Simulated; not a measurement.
# Relaxation around Ca on the Zn site in ZnS

Ca on the Zn site in ZnS, a crystal with space group F4̄3m: charge state −1, in a supercell of 54 atoms whose total spin moment was set to 1 μB. The atoms were relaxed with r²SCAN.

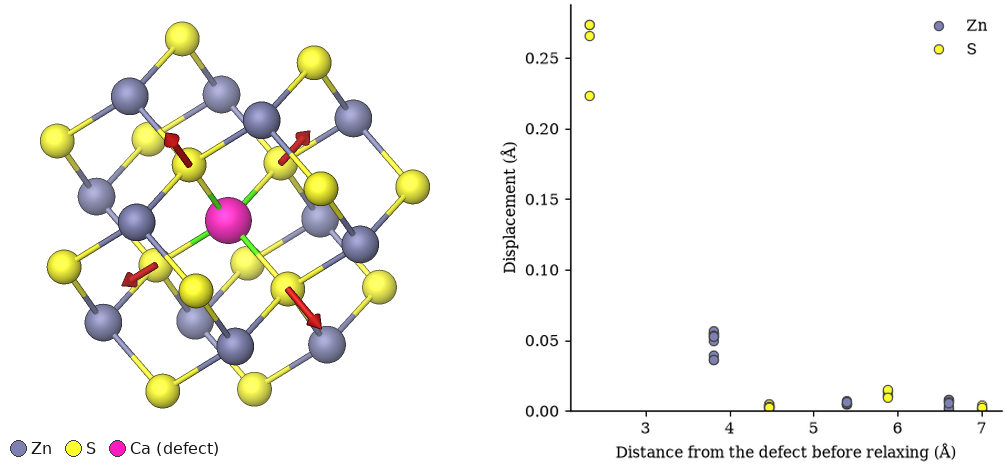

Left: the surroundings of the defect before relaxing, with arrows 5 times as long as the displacements. Right: how far each other atom moves.

The nearest neighbours of the Ca atom are four S. Their distance from it grows from 2.33 to 2.59 Å on average. The largest displacement of another atom is 0.27 Å; beyond 5.7 Å, half the shortest distance between a defect and its periodic image, no atom moves by more than 0.02 Å.

Run time: 6.3 min on 4 threads of Arm Neoverse V1, shared host (relaxation of atoms, r2SCAN, spin-polarised, CaZn26S27, 54 atoms, charge -1, k-mesh 1×1×1, cutoff 500 eV).
